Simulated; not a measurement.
**Run report: Ti2Ru, geometry relaxation (part 1 of 2)**

System: Ti2Ru (P6₃/mmc, 6 atoms in the cell).
Method: DFT PBEsol, scalar-relativistic, plane waves, PAW, no spin polarisation.

The structure was made by swapping elements on the sites of another compound; it need not be a known phase. It belongs to a series of runs on one base structure; here: Sn -> Ru on all its sites, cell and atoms relaxed. Figures and captions count atoms from 1; the log counts them from 0 in places.

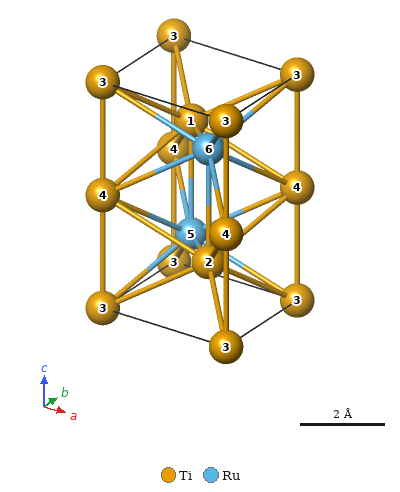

**Figure 1.** The input geometry (ball-and-stick view of the cell of the calculation, seen slightly off an axis; atoms are numbered from 1 in the order of the input). An atom can appear more than once, as a periodic image. Near neighbours in the periodic cell (some may lie outside the picture): Ti has 5 Ru at 2.74 to 2.81 Å and 6 Ti at 3.08 Å; Ti has 6 Ru at 3.08 Å and 8 Ti at 2.81 to 3.08 Å; Ru has 11 Ti at 2.74 to 3.08 Å.

Results in brief:

| quantity | value |
| --- | --- |
| outcome | converged |
| space group (tolerance 0.01 Å) | P6₃/mmc (194) |
| electrons treated | 80 |
| free energy | −21530.2183 eV |
| Fermi energy | 17.244 eV |
| gap on the k-point mesh | none (metallic) |
| pressure | 0.00 GPa |
| final volume | 90.17 Å³ |
| largest force (length of the vector) at the end | under 0.001 eV/Å |
| final cell | a = 4.616 Å, b = 4.616 Å, c = 4.887 Å, α = 90.00°, β = 90.00°, γ = 120.00° |
| hardware | 1 thread of Arm Neoverse V1, 24 GiB of memory available, shared host |
| wall time | 66 s |
| peak memory | 0.42 GiB |

Input:
```yaml
crystal:
  lattice:
    - [4.7422598076, 0.0, 0.0]
    - [-2.3711299038, 4.1069174648, 0.0]
    - [0.0, 0.0, 5.623709845]
  atoms:
    - { symbol: Ti, position: [0.3333333333, 0.6666666667, 0.75] }
    - { symbol: Ti, position: [0.6666666667, 0.3333333333, 0.25] }
    - { symbol: Ti, position: [0.0, 0.0, 0.0] }
    - { symbol: Ti, position: [0.0, 0.0, 0.5] }
    - { symbol: Ru, position: [0.3333333333, 0.6666666667, 0.25] }
    - { symbol: Ru, position: [0.6666666667, 0.3333333333, 0.75] }
basis:
  ecutwfc: 420
kpoints:
  mp_grid: { grid: [6, 6, 4] }
hamiltonian:
  xc: pbesol
scf:
  occupations: { method: gaussian, width: 0.1 }
output:
  forces: true
  stress: true
  eigenvalues: true
relax:
  adjacent_minimum: "off"
  f_tol: 0.05
  max_steps: 60
  cell: { stress_tol: 0.5 }
```

Command:
```bash
dft run input.yaml --threads 1 --pin off --max-ram 2560MiB --backend cpu --events-out ev --progress --plain --runs-dir out
```

Output:
```
Engine: dft, aarch64-unknown-linux-gnu
Pseudopotentials: kind: paw
Pseudopotential: Ti, paw, valence charge 12, recommended cutoff 420 eV (normal), Ti.paw
Pseudopotential: Ru, paw, valence charge 16, recommended cutoff 420 eV (normal), Ru.paw
Functional definition: PBEsol
  exchange = pbesol_x
  correlation = pbesol_c
Crystal: 6 atoms, lattice volume = 109.528 Å³
Basis set: ecut = 420 eV, 2089 PW (Γ), exchange–correlation on 64×64×80 points (8 copies of the dense FFT grid, shifted against one another)
Bands: 48, of which v1, the nominal top of the filled ones, is band 40 counted from 1 (39 counted from 0)
Symmetry: 24 space group operations
Space group: P63/mmc (ITA 194), of the structure as read, at distance tolerance 4.8e-5 Å
k-points: 21 of 144
Non-local potential: Ti, projectors of the file, l = 0: 3, l = 1: 2, l = 2: 3, l = 3: 1
Non-local potential: Ru, projectors of the file, l = 0: 3, l = 1: 2, l = 2: 2, l = 3: 1
PAW form: soft (Blöchl's): semilocal exchange-correlation on the pseudo side does not see the compensation charge
PAW frozen core: Ti, regenerated for the run's functional, and the local potential with it (the file was generated under x = pbe(κ = 0.804, μ = 0.2195149727645171), c = pbe(β = 0.06672455060314922))
PAW frozen core: Ru, regenerated for the run's functional, and the local potential with it (the file was generated under x = pbe(κ = 0.804, μ = 0.2195149727645171), c = pbe(β = 0.06672455060314922))
PAW one-centre angular grid: Ti, 590 points (default); XC on 64 Gauss nodes
PAW one-centre angular grid: Ru, 590 points (default); XC on 64 Gauss nodes
Initial density: superposition of atomic densities (neutral atoms: chi_scale 0, normalization atom), corrected by the library's trained network
Initial wavefunctions: pseudopotential atomic-orbital guess
Functional: x = pbesol(κ = 0.804, μ = 0.12345679012345678), c = pbesol(β = 0.046)
SCF iter   1: F=—  HF=-21528.412027 eV  |F-HF|=—  |Δ(HF+E_count)|=         —  Δρ=9.88e-3  dr2=1.52e-1  ethr=1.77e-3  ⟨swp⟩=5.0  Hψ=3209  notcnv=0
preconditioner: auto → Kerker (q_TF=auto, 2.589 Å⁻¹)  [metal: Δε(μ)=0.004 eV  Ē_g=2.743 eV  σ=0.100 eV  W_gap=0.02  n_scr=22 (ndim 8)  ℏωp=20.1 eV  f_vac=0.000  D(μ)=14.92/eV (n_scr^D=224)]
SCF iter   2: F=—  HF=-21528.403018 eV  |F-HF|=—  |Δ(HF+E_count)|=   9.01e-3  Δρ=3.85e-3  dr2=2.14e-2  ethr=1.90e-4  ⟨swp⟩=1.3  Hψ=1189  notcnv=0  defer=9
SCF iter   3: F=—  HF=-21528.401845 eV  |F-HF|=—  |Δ(HF+E_count)|=   1.17e-3  Δρ=8.26e-4  dr2=4.54e-4  ethr=2.67e-5  ⟨swp⟩=2.0  Hψ=1125  notcnv=0  defer=9
SCF iter   4: F=—  HF=-21528.401866 eV  |F-HF|=—  |Δ(HF+E_count)|=   2.02e-5  Δρ=2.79e-4  dr2=7.35e-5  ethr=5.67e-7  ⟨swp⟩=2.1  Hψ=1382  notcnv=0  defer=9
SCF iter   5: F=—  HF=-21528.401816 eV  |F-HF|=—  |Δ(HF+E_count)|=   4.91e-5  Δρ=5.17e-5  dr2=3.71e-6  ethr=9.19e-8  ⟨swp⟩=2.0  Hψ=1515  notcnv=0  defer=9
SCF iter   6: F=—  HF=-21528.401816 eV  |F-HF|=—  |Δ(HF+E_count)|=   9.96e-9  Δρ=1.01e-5  dr2=1.03e-7  ethr=4.64e-9  ⟨swp⟩=2.5  Hψ=1532  notcnv=0  defer=9
SCF iter   7: F=-21528.401816 eV  HF=-21528.401816 eV  |F-HF|=3.82e-9  |Δ(HF+E_count)|=   9.15e-9  Δρ=2.85e-6  dr2=6.56e-9  ethr=1.25e-10  ⟨swp⟩=7.7  Hψ=3421  notcnv=0
SCF 1 converged in 7 iterations: F = -21528.401816 eV  dr2 = 6.56e-9
  greatest PAW one-centre occupation: 0.999 electrons in one spin orbital (limit 2), on the Ru atom at site 5 (counted from 0), in its partial waves of l = 0
relax step   1: F+E_penalty+E_count = -21528.40181635 eV  Δ(F+E_penalty+E_count) = +0.000e0 eV  max|allowed force component| = 7.517e-17 eV/Å  Δτ_max = 0.0000 Å  P = -22.296 GPa  Ω = 109.528 Å³  (7 SCF iters, dr2 threshold 1.00e-7 eV, accepted)
Crystal: 6 atoms, lattice volume = 95.900 Å³
Basis set: ecut = 420 eV, 1859 PW (Γ), exchange–correlation on 64×64×80 points (8 copies of the dense FFT grid, shifted against one another)
Initial density: handed on by an earlier stage of this run
Initial wavefunctions: those handed on with the density
SCF iter   1: F=—  HF=-21530.164679 eV  |F-HF|=—  |Δ(HF+E_count)|=         —  Δρ=4.89e-2  dr2=4.80e0  ethr=3.10e-3  ⟨swp⟩=9.9  Hψ=4045  notcnv=0
preconditioner: auto → Kerker (q_TF=auto, 2.647 Å⁻¹)  [metal: Δε(μ)=0.002 eV  Ē_g=3.072 eV  σ=0.100 eV  W_gap=0.01  n_scr=22 (ndim 8)  ℏωp=21.4 eV  f_vac=0.000  D(μ)=12.43/eV (n_scr^D=200)]
SCF iter   2: F=—  HF=-21529.878060 eV  |F-HF|=—  |Δ(HF+E_count)|=   2.87e-1  Δρ=1.90e-2  dr2=7.87e-1  ethr=3.10e-3  ⟨swp⟩=2.0  Hψ=1227  notcnv=0  defer=8
SCF iter   3: F=—  HF=-21529.826093 eV  |F-HF|=—  |Δ(HF+E_count)|=   5.20e-2  Δρ=2.83e-3  dr2=1.08e-2  ethr=9.83e-4  ⟨swp⟩=2.0  Hψ=1282  notcnv=0  defer=19
SCF iter   4: F=—  HF=-21529.825406 eV  |F-HF|=—  |Δ(HF+E_count)|=   6.87e-4  Δρ=5.02e-4  dr2=1.71e-4  ethr=1.35e-5  ⟨swp⟩=2.0  Hψ=1322  notcnv=0  defer=19
SCF iter   5: F=—  HF=-21529.825387 eV  |F-HF|=—  |Δ(HF+E_count)|=   1.86e-5  Δρ=1.46e-4  dr2=1.17e-5  ethr=2.14e-7  ⟨swp⟩=2.5  Hψ=1662  notcnv=0  defer=22
SCF iter   6: F=—  HF=-21529.825388 eV  |F-HF|=—  |Δ(HF+E_count)|=   7.05e-7  Δρ=3.65e-5  dr2=1.95e-6  ethr=1.46e-8  ⟨swp⟩=2.2  Hψ=1250  notcnv=0  defer=22
SCF iter   7: F=-21529.825388 eV  HF=-21529.825388 eV  |F-HF|=8.36e-8  |Δ(HF+E_count)|=   1.90e-7  Δρ=9.31e-6  dr2=1.17e-7  ethr=7.50e-10  ⟨swp⟩=8.8  Hψ=4273  notcnv=0
SCF 2 converged in 7 iterations: F = -21529.825388 eV  dr2 = 1.17e-7
relax step   2: F+E_penalty+E_count = -21529.82538772 eV  Δ(F+E_penalty+E_count) = -1.424e0 eV  max|allowed force component| = 1.519e-16 eV/Å  Δτ_max = 0.0000 Å  P = -8.918 GPa  Ω = 95.900 Å³  energy of the carried Pulay correction = +1.302e-3 eV  (7 SCF iters, dr2 threshold 6.00e-7 eV, accepted)
Crystal: 6 atoms, lattice volume = 88.138 Å³
Basis set: ecut = 420 eV, 1739 PW (Γ), exchange–correlation on 64×64×80 points (8 copies of the dense FFT grid, shifted against one another)
SCF iter   1: F=—  HF=-21530.286818 eV  |F-HF|=—  |Δ(HF+E_count)|=         —  Δρ=3.72e-2  dr2=2.55e0  ethr=3.10e-3  ⟨swp⟩=9.9  Hψ=4175  notcnv=0
preconditioner: auto → Kerker (q_TF=auto, 2.685 Å⁻¹)  [metal: Δε(μ)=0.054 eV  Ē_g=3.450 eV  σ=0.100 eV  W_gap=0.29  n_scr=22 (ndim 8)  ℏωp=22.4 eV  f_vac=0.000  D(μ)=8.60/eV (n_scr^D=108)]
SCF iter   2: F=—  HF=-21530.121487 eV  |F-HF|=—  |Δ(HF+E_count)|=   1.65e-1  Δρ=1.46e-2  dr2=4.35e-1  ethr=3.10e-3  ⟨swp⟩=2.0  Hψ=1243  notcnv=0  defer=11
SCF iter   3: F=—  HF=-21530.085838 eV  |F-HF|=—  |Δ(HF+E_count)|=   3.56e-2  Δρ=2.01e-3  dr2=4.62e-3  ethr=5.44e-4  ⟨swp⟩=2.0  Hψ=1220  notcnv=0  defer=33
SCF iter   4: F=—  HF=-21530.085306 eV  |F-HF|=—  |Δ(HF+E_count)|=   5.31e-4  Δρ=3.62e-4  dr2=5.94e-5  ethr=5.78e-6  ⟨swp⟩=2.0  Hψ=1289  notcnv=0  defer=33
SCF iter   5: F=—  HF=-21530.085325 eV  |F-HF|=—  |Δ(HF+E_count)|=   1.82e-5  Δρ=9.85e-5  dr2=5.58e-6  ethr=7.42e-8  ⟨swp⟩=2.0  Hψ=1847  notcnv=0  defer=33
SCF iter   6: F=—  HF=-21530.085325 eV  |F-HF|=—  |Δ(HF+E_count)|=   4.91e-7  Δρ=2.20e-5  dr2=6.91e-7  ethr=7.50e-10  ⟨swp⟩=9.3  Hψ=4503  notcnv=0
SCF iter   7: F=-21530.085325 eV  HF=-21530.085325 eV  |F-HF|=3.64e-9  |Δ(HF+E_count)|=   3.68e-8  Δρ=3.53e-6  dr2=8.28e-9  ethr=7.50e-10  ⟨swp⟩=4.0  Hψ=2928  notcnv=0
SCF 3 converged in 7 iterations: F = -21530.085325 eV  dr2 = 8.28e-9
relax step   3: F+E_penalty+E_count = -21530.08532512 eV  Δ(F+E_penalty+E_count) = -2.599e-1 eV  max|allowed force component| = 1.457e-16 eV/Å  Δτ_max = 0.0000 Å  P = +4.061 GPa  Ω = 88.138 Å³  energy of the carried Pulay correction = +2.117e-3 eV  (7 SCF iters, dr2 threshold 6.00e-7 eV, accepted)
Crystal: 6 atoms, lattice volume = 88.904 Å³
Basis set: ecut = 420 eV, 1727 PW (Γ), exchange–correlation on 64×64×80 points (8 copies of the dense FFT grid, shifted against one another)
iter 1 solved again at ethr=3.04e-5 eV; its pass at ethr=3.10e-3 eV (dr2=2.43e-2 eV) is discarded
SCF iter   1: F=—  HF=-21530.162259 eV  |F-HF|=—  |Δ(HF+E_count)|=         —  Δρ=4.43e-3  dr2=2.52e-2  ethr=3.04e-5  ⟨swp⟩=1.9  Hψ=4864  notcnv=0
preconditioner: auto → Kerker (q_TF=auto, 2.681 Å⁻¹)  [metal: Δε(μ)=0.050 eV  Ē_g=3.551 eV  σ=0.100 eV  W_gap=0.27  n_scr=22 (ndim 8)  ℏωp=22.3 eV  f_vac=0.000  D(μ)=7.84/eV (n_scr^D=84)]
SCF iter   2: F=—  HF=-21530.159793 eV  |F-HF|=—  |Δ(HF+E_count)|=   2.47e-3  Δρ=1.90e-3  dr2=4.25e-3  ethr=3.04e-5  ⟨swp⟩=1.7  Hψ=1038  notcnv=0
SCF iter   3: F=—  HF=-21530.159155 eV  |F-HF|=—  |Δ(HF+E_count)|=   6.38e-4  Δρ=3.56e-4  dr2=9.00e-5  ethr=5.31e-6  ⟨swp⟩=2.0  Hψ=1082  notcnv=0
SCF iter   4: F=—  HF=-21530.159140 eV  |F-HF|=—  |Δ(HF+E_count)|=   1.51e-5  Δρ=8.00e-5  dr2=6.01e-6  ethr=1.13e-7  ⟨swp⟩=2.0  Hψ=1591  notcnv=0
iter 5 did not close the SCF: its close was put off for the readings that it lacked (scf_convergence_deferred on its scf_iter line)
SCF iter   5: F=-21530.159139 eV  HF=-21530.159139 eV  |F-HF|=8.65e-8  |Δ(HF+E_count)|=   7.91e-7  Δρ=1.52e-5  dr2=1.88e-7  ethr=7.51e-9  ⟨swp⟩=2.0  Hψ=1283  notcnv=0
SCF iter   6: F=-21530.159139 eV  HF=-21530.159139 eV  |F-HF|=2.05e-8  |Δ(HF+E_count)|=   1.37e-8  Δρ=4.89e-6  dr2=2.54e-8  ethr=2.34e-10  ⟨swp⟩=3.0  Hψ=3961  notcnv=0
SCF 4 converged in 6 iterations: F = -21530.159139 eV  dr2 = 2.54e-8
relax step   4: F+E_penalty+E_count = -21530.15913872 eV  Δ(F+E_penalty+E_count) = -7.381e-2 eV  max|allowed force component| = 1.480e-16 eV/Å  Δτ_max = 0.0000 Å  P = +2.157 GPa  Ω = 88.904 Å³  energy of the carried Pulay correction = +2.028e-3 eV  (6 SCF iters, dr2 threshold 6.00e-7 eV, accepted)
Crystal: 6 atoms, lattice volume = 89.726 Å³
iter 1 solved again at ethr=1.10e-4 eV; its pass at ethr=3.10e-3 eV (dr2=8.80e-2 eV) is discarded
SCF iter   1: F=—  HF=-21530.232882 eV  |F-HF|=—  |Δ(HF+E_count)|=         —  Δρ=8.60e-3  dr2=8.89e-2  ethr=1.10e-4  ⟨swp⟩=1.2  Hψ=5309  notcnv=0
preconditioner: auto → Kerker (q_TF=auto, 2.677 Å⁻¹)  [metal: Δε(μ)=0.005 eV  Ē_g=3.622 eV  σ=0.100 eV  W_gap=0.03  n_scr=22 (ndim 8)  ℏωp=22.2 eV  f_vac=0.000  D(μ)=7.59/eV (n_scr^D=84)]
SCF iter   2: F=—  HF=-21530.222696 eV  |F-HF|=—  |Δ(HF+E_count)|=   1.02e-2  Δρ=4.26e-3  dr2=1.93e-2  ethr=1.10e-4  ⟨swp⟩=1.7  Hψ=1036  notcnv=0
SCF iter   3: F=—  HF=-21530.218851 eV  |F-HF|=—  |Δ(HF+E_count)|=   3.85e-3  Δρ=8.04e-4  dr2=4.80e-4  ethr=2.41e-5  ⟨swp⟩=2.0  Hψ=1163  notcnv=0
SCF iter   4: F=—  HF=-21530.218747 eV  |F-HF|=—  |Δ(HF+E_count)|=   1.04e-4  Δρ=1.63e-4  dr2=2.56e-5  ethr=6.00e-7  ⟨swp⟩=2.1  Hψ=1489  notcnv=0
SCF iter   5: F=—  HF=-21530.218745 eV  |F-HF|=—  |Δ(HF+E_count)|=   2.20e-6  Δρ=3.95e-5  dr2=1.60e-6  ethr=3.20e-8  ⟨swp⟩=2.0  Hψ=1625  notcnv=0
SCF iter   6: F=-21530.218745 eV  HF=-21530.218745 eV  |F-HF|=3.35e-8  |Δ(HF+E_count)|=   1.91e-7  Δρ=8.53e-6  dr2=5.54e-8  ethr=7.50e-10  ⟨swp⟩=7.3  Hψ=4051  notcnv=0
SCF 5 converged in 6 iterations: F = -21530.218745 eV  dr2 = 5.54e-8
relax step   5: F+E_penalty+E_count = -21530.21874456 eV  Δ(F+E_penalty+E_count) = -5.961e-2 eV  max|allowed force component| = 1.480e-16 eV/Å  Δτ_max = 0.0000 Å  P = +0.969 GPa  Ω = 89.726 Å³  energy of the carried Pulay correction = +1.927e-3 eV  (6 SCF iters, dr2 threshold 6.00e-7 eV, accepted)
Crystal: 6 atoms, lattice volume = 90.002 Å³
iter 1 solved again at ethr=5.49e-6 eV; its pass at ethr=3.10e-3 eV (dr2=4.39e-3 eV) is discarded
SCF iter   1: F=—  HF=-21530.222398 eV  |F-HF|=—  |Δ(HF+E_count)|=         —  Δρ=1.64e-3  dr2=4.69e-3  ethr=5.49e-6  ⟨swp⟩=2.1  Hψ=4748  notcnv=0
preconditioner: auto → Kerker (q_TF=auto, 2.675 Å⁻¹)  [metal: Δε(μ)=0.039 eV  Ē_g=3.596 eV  σ=0.100 eV  W_gap=0.22  n_scr=22 (ndim 8)  ℏωp=22.1 eV  f_vac=0.000  D(μ)=7.77/eV (n_scr^D=84)]
SCF iter   2: F=—  HF=-21530.221999 eV  |F-HF|=—  |Δ(HF+E_count)|=   3.99e-4  Δρ=6.99e-4  dr2=7.99e-4  ethr=5.49e-6  ⟨swp⟩=1.2  Hψ=1014  notcnv=0
SCF iter   3: F=—  HF=-21530.221877 eV  |F-HF|=—  |Δ(HF+E_count)|=   1.23e-4  Δρ=1.54e-4  dr2=2.93e-5  ethr=9.99e-7  ⟨swp⟩=2.0  Hψ=1481  notcnv=0
SCF iter   4: F=—  HF=-21530.221856 eV  |F-HF|=—  |Δ(HF+E_count)|=   2.08e-5  Δρ=3.53e-5  dr2=1.09e-6  ethr=3.67e-8  ⟨swp⟩=2.0  Hψ=1264  notcnv=0
iter 5 did not close the SCF: its close was put off for the readings that it lacked (scf_convergence_deferred on its scf_iter line)
SCF iter   5: F=-21530.221856 eV  HF=-21530.221856 eV  |F-HF|=8.38e-8  |Δ(HF+E_count)|=   5.47e-8  Δρ=9.34e-6  dr2=9.94e-8  ethr=1.37e-9  ⟨swp⟩=2.0  Hψ=1490  notcnv=0
SCF iter   6: F=-21530.221856 eV  HF=-21530.221856 eV  |F-HF|=7.31e-10  |Δ(HF+E_count)|=   9.88e-9  Δρ=1.88e-6  dr2=2.61e-9  ethr=1.24e-10  ⟨swp⟩=3.0  Hψ=3343  notcnv=0
SCF 6 converged in 6 iterations: F = -21530.221856 eV  dr2 = 2.61e-9
relax step   6: F+E_penalty+E_count = -21530.22185593 eV  Δ(F+E_penalty+E_count) = -3.111e-3 eV  max|allowed force component| = 3.701e-17 eV/Å  Δτ_max = 0.0000 Å  P = +0.318 GPa  Ω = 90.002 Å³  energy of the carried Pulay correction = +1.898e-3 eV  (6 SCF iters, dr2 threshold 6.00e-7 eV, accepted)
Basis set: ecut = 420 eV, 1739 PW (Γ), exchange–correlation on 64×64×72 points (8 copies of the dense FFT grid, shifted against one another)
Initial wavefunctions: pseudopotential atomic-orbital guess (no wavefunctions were taken with the density)
iter 1 solved again at ethr=4.33e-7 eV; its pass at ethr=3.10e-3 eV (dr2=3.47e-4 eV) is discarded
SCF iter   1: F=—  HF=-21530.218080 eV  |F-HF|=—  |Δ(HF+E_count)|=         —  Δρ=3.45e-4  dr2=1.49e-5  ethr=4.33e-7  ⟨swp⟩=3.1  Hψ=5511  notcnv=0
preconditioner: auto → Kerker (q_TF=auto, 2.675 Å⁻¹)  [metal: Δε(μ)=0.036 eV  Ē_g=3.592 eV  σ=0.100 eV  W_gap=0.20  n_scr=22 (ndim 8)  ℏωp=22.1 eV  f_vac=0.000  D(μ)=7.74/eV (n_scr^D=84)]
SCF iter   2: F=—  HF=-21530.218054 eV  |F-HF|=—  |Δ(HF+E_count)|=   2.61e-5  Δρ=1.79e-4  dr2=3.73e-6  ethr=1.86e-8  ⟨swp⟩=2.5  Hψ=1853  notcnv=0
SCF iter   3: F=—  HF=-21530.218053 eV  |F-HF|=—  |Δ(HF+E_count)|=   1.05e-6  Δρ=1.77e-5  dr2=4.21e-8  ethr=4.66e-9  ⟨swp⟩=2.2  Hψ=1756  notcnv=0
iter 4 did not close the SCF: its close was put off for the readings that it lacked (scf_convergence_deferred on its scf_iter line)
SCF iter   4: F=-21530.218053 eV  HF=-21530.218053 eV  |F-HF|=2.98e-10  |Δ(HF+E_count)|=   3.36e-8  Δρ=1.45e-6  dr2=9.40e-10  ethr=5.26e-11  ⟨swp⟩=2.0  Hψ=1852  notcnv=0
iter 5 did not close the SCF: its close was put off for the readings that it lacked (scf_convergence_deferred on its scf_iter line)
SCF iter   5: F=-21530.218053 eV  HF=-21530.218053 eV  |F-HF|=4.00e-11  |Δ(HF+E_count)|=  5.53e-10  Δρ=3.08e-7  dr2=8.46e-11  ethr=1.18e-12  ⟨swp⟩=2.4  Hψ=1674  notcnv=0
SCF iter   6: F=-21530.218053 eV  HF=-21530.218053 eV  |F-HF|=0.00e0  |Δ(HF+E_count)|=  7.28e-12  Δρ=5.46e-8  dr2=1.71e-12  ethr=1.00e-12  ⟨swp⟩=1.8  Hψ=2351  notcnv=0
SCF 7 converged in 6 iterations: F = -21530.218053 eV  dr2 = 1.71e-12
relax step   7: F+E_penalty+E_count = -21530.21805319 eV  Δ(F+E_penalty+E_count) = +3.803e-3 eV  max|allowed force component| = 7.401e-17 eV/Å  Δτ_max = 0.0000 Å  P = +0.345 GPa  Ω = 90.002 Å³  stress off target by 5.18e-1 GPa  SCF on the basis re-selected at this cell (its energy is not comparable with the rows above)  (6 SCF iters)
basis re-selected at this cell: Δ(F+E_penalty+E_count) = +3.803e-3 eV, ΔP = +0.027 GPa vs the last step (what re-selecting the basis moved, of the pressure what is left beyond the Pulay correction that the steps carried, after the strain that the cell walked since its last selection, with what the two solves' SCF thresholds leave and, on support functions, any second-order correction that the steps lacked; it is no measure of the basis error at this ecutwfc). The dense FFT grid was sized anew with the basis: this SCF ran on 32×32×36 points, the steps before it on 32×32×40, so part of this shift can come from that change (see relax.cell in the input reference). This SCF's stress stands 5.18e-1 GPa from its target on what of the cell is left free (relax.cell.stress_tol is 5.00e-1 GPa) and its largest allowed force component is 7.40e-17 eV/Å (relax.f_tol is 5.00e-2 eV/Å): not within both, so this SCF does not close the relaxation
Crystal: 6 atoms, lattice volume = 90.170 Å³
iter 1 solved again at ethr=1.24e-6 eV; its pass at ethr=3.10e-3 eV (dr2=9.90e-4 eV) is discarded
```
